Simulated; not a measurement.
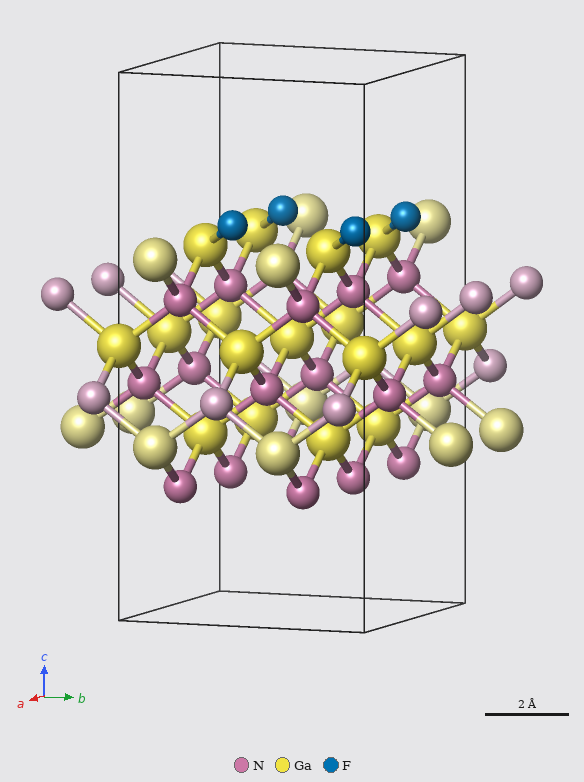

Figure 1. The starting structure (ball-and-stick view of the 2 × 2 repeat of the cell, with the vacuum cut short, seen slightly off an axis; neighbours outside the cell are drawn fainter). An atom can appear more than once, as a periodic image. Near neighbours in the periodic cell (some may lie outside the picture): N has 2 Ga at 1.97 Å; Ga has 4 N at 1.94 to 2.00 Å; N has 4 Ga at 1.94 to 2.00 Å; Ga has 1 F at 1.83 Å and 2 N at 1.99 Å; F has 1 Ga at 1.83 Å.

**Geometry relaxation of Ga3N3F (part 1 of 4)**

- system: Ga3N3F (slab, 7 atoms in the cell)
- method: DFT, RPBE, dispersion d3bj, plane waves, PAW, spin-polarised

The structure derives from a Materials Project entry. The input holds or restrains some coordinates. Forces given for the steps count only the free coordinates. Figures and captions count atoms from 1; the log counts them from 0 in places.

Input file:
```yaml
crystal:
  lattice:
    - [3.2162589369, 0.0, 0.0]
    - [0.0, 3.2162589369, 0.0]
    - [0.0, 0.0, 21.2191304883]
  atoms:
    - { symbol: "N", position: [0.0, 0.5, 0.1885091381] }
    - { symbol: Ga, position: [0.5, 0.5, 0.2420984807] }
    - { symbol: "N", position: [0.5, 0.0, 0.2956878233] }
    - { symbol: Ga, position: [0.0, 0.0, 0.3470956739] }
    - { symbol: "N", position: [0.0, 0.5, 0.4029985063] }
    - { symbol: Ga, position: [0.5, 0.5, 0.4580362279] }
    - { symbol: F, position: [0.875, 0.875, 0.4896086087], spin: 1.0 }
kpoints:
  mp_grid: { grid: [8, 8, 1] }
hamiltonian:
  xc: rpbe
  dispersion: d3bj
scf:
  occupations: { method: gaussian, width: 0.05 }
output:
  forces: true
  eigenvalues: true
magnetization:
  spin_polarized: true
relax:
  adjacent_minimum: "off"
  f_tol: 0.025
  max_steps: 16
  constraints: [{ sites: [0, 1, 2, 3, 4, 5] }, { sites: [6], fix: xy }]
efield:
  axis: 3
  dipole_correction: true
  ramp_width: 0.04
```

Command:
```bash
dft run input.yaml --threads 2 --pin off --max-ram 6144MiB --backend cpu --events-out ev --progress --plain --runs-dir out
```

Log:
```
Engine: dft, x86_64-unknown-linux-gnu
Pseudopotentials: kind: paw
Pseudopotential: N, paw, valence charge 5, recommended cutoff 420 eV (normal), N.paw
Pseudopotential: Ga, paw, valence charge 13, recommended cutoff 420 eV (normal), Ga.paw
Pseudopotential: F, paw, valence charge 7, recommended cutoff 420 eV (normal), F.paw
Functional definition: RPBE
  parameter kappa = 0.804
  parameter beta = 0.06672455060314922
  exchange = rpbe_x(kappa = kappa, mu = beta*pi^2/3)
  correlation = pbe_c(beta = beta)
Crystal: 7 atoms, lattice volume = 219.498 Å³
Basis set: ecut = 420 eV, 4303 PW (Γ), exchange–correlation on 48×48×288 points (8 copies of the dense FFT grid, shifted against one another)
Bands: 38, of which v1, the nominal top of the filled ones, is band 31 counted from 1 (30 counted from 0)
Symmetry: 1 space group operations
k-points: 34 of 64 (time reversal used)
Non-local potential: N, projectors of the file, l = 0: 2, l = 1: 2, l = 2: 1
Non-local potential: Ga, projectors of the file, l = 0: 2, l = 1: 2, l = 2: 3, l = 3: 1
Non-local potential: F, projectors of the file, l = 0: 2, l = 1: 2, l = 2: 1
PAW form: soft (Blöchl's): semilocal exchange-correlation on the pseudo side does not see the compensation charge
PAW frozen core: N, regenerated for the run's functional, and the local potential with it (the file was generated under x = pbe(κ = 0.804, μ = 0.2195149727645171), c = pbe(β = 0.06672455060314922))
PAW frozen core: Ga, regenerated for the run's functional, and the local potential with it (the file was generated under x = pbe(κ = 0.804, μ = 0.2195149727645171), c = pbe(β = 0.06672455060314922))
PAW frozen core: F, regenerated for the run's functional, and the local potential with it (the file was generated under x = pbe(κ = 0.804, μ = 0.2195149727645171), c = pbe(β = 0.06672455060314922))
PAW one-centre angular grid: N, 110 points (default); XC on 64 Gauss nodes
PAW one-centre angular grid: Ga, 590 points (default); XC on 64 Gauss nodes
PAW one-centre angular grid: F, 110 points (default); XC on 64 Gauss nodes
Initial density: superposition of atomic densities (neutral atoms: chi_scale 0, normalization atom)
Starting moments: Σ|m| = 1 μB on 1 of 7 sites
Initial wavefunctions: pseudopotential atomic-orbital guess
Functional: x = rpbe, c = pbe(β = 0.06672455060314922)
```

Cost: the run behind this (7 atoms in its input) took 60 s of wall time on 2 threads of AMD EPYC 9R45 (Zen 5), with a peak memory of 0.8 GiB. The host was shared with other jobs. The program was a development build.
